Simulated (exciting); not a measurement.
Consider SrHfO3, space group Pm-3m.

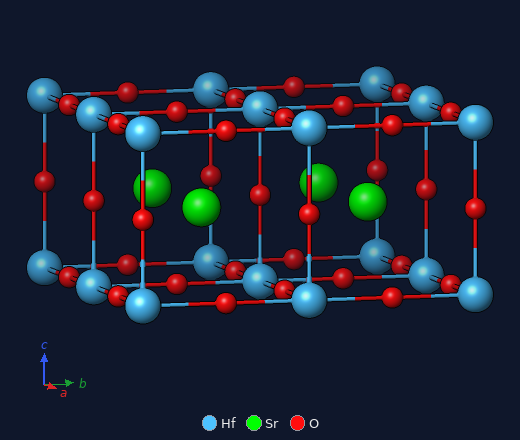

The structure (hafnium blue, strontium green, oxygen red). 2×2×1 cells are drawn. Some periodic images of atoms are drawn too.

```xyz
5
Lattice="4.1138 0.0000 0.0000 0.0000 4.1138 0.0000 0.0000 0.0000 4.1138" Properties=species:S:1:pos:R:3 pbc="T T T"
Hf    0.0000    0.0000    0.0000
Sr    2.0569    2.0569    2.0569
O     0.0000    0.0000    2.0569
O     0.0000    2.0569    0.0000
O     2.0569    0.0000    0.0000
```

Absorber: atom 2, with 12 O at 2.91 Å (cuboctahedral, site symmetry m-3m). Method: exciting, all-electron LAPW+lo, LDA, exchange and screened direct term (singlet BSE), 3×3×3 shifted k points, 35 conduction bands, |G+q| up to 3 bohr⁻¹ (2 in the exchange term), full RPA screening with nempty = 61, Lorentzian half width 0.69 eV.

What does the Sr L₃ spectrum look like, and is there a bound core exciton?

Bound core exciton? Yes on this mesh: the first bright state (over 5 % of the brightest) lies at -1.59 eV from the Kohn–Sham onset and at -1.93 eV from the lowest bare transition of its own mesh. Maxima (height): -1.4 eV (1.00) and 17.2 eV (0.14).

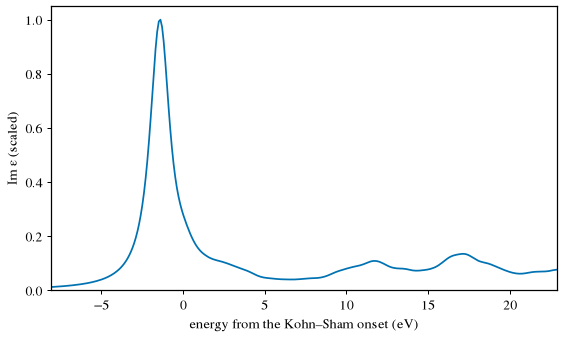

Energy from the Kohn–Sham onset, core level to the lowest empty state found on the meshes used; Im ε in relative units.

With 27 k points the binding energies are rough, and fine structure above the first lines is partly noise of the mesh. Exchange and the short-range direct term aren't converged in the kernel cutoff. The zero comes from the unshifted 4×4×4 ground-state mesh; it is exact only where the band minimum lies on that mesh. The conduction states carry no spin here, so the exchange coupling to the spinor core hole is only partly held. This core level is treated alone, with no coupling to its spin–orbit partner. The Kohn–Sham onset, 1889 eV, is no photon energy (tabulated edge of the element: 1940 eV): the scale needs a rigid shift. Bands and screening come from semilocal DFT, whose small gap overscreens. Vibrations and energy-dependent lifetimes are left out. The structure is a published determination, not relaxed.

Measured cost of this study's runs, whether or not they are used above (exciting, LDA, LAPW, SrHfO3, 5 atoms), on shared hosts:

| run | k-mesh | empty bands | hardware | runs | wall time |
| --- | --- | --- | --- | --- | --- |
| SCF | 4×4×4 | – | 2 MPI ranks of Arm Neoverse V1 | 3 | 1.7 min each |
| core-level BSE | 3×3×3 | 35 | 2 MPI ranks of Arm Neoverse V1 | 2 | 17 to 18 min each |
| independent-particle core spectrum, from stored matrix elements | 3×3×3 | 35 | 2 threads of Arm Neoverse V1 | 1 | 3 s |
| core-level BSE without the direct term, from stored matrix elements | 3×3×3 | 35 | 2 threads of Arm Neoverse V1 | 1 | 58 s |
| core-level BSE, from stored matrix elements (altered settings) | 3×3×3 | 1 | 2 MPI ranks of Arm Neoverse V1 | 1 | 1.8 min |

Each time is that of one step. Some steps read the files of earlier runs, which need not all be listed here.

[Banner, clock and machine lines of the logs are left out without a mark of their own.]

[Logs are printed without paths, hosts, clocks, repeated set-up lines and the standing remarks that a program may print on its own settings, such as how far it seeks lower states.]

[Hosts, paths, dates, database ids (printed as entryN), source tags and the programs' standing remarks are cut or masked in the printed files.]
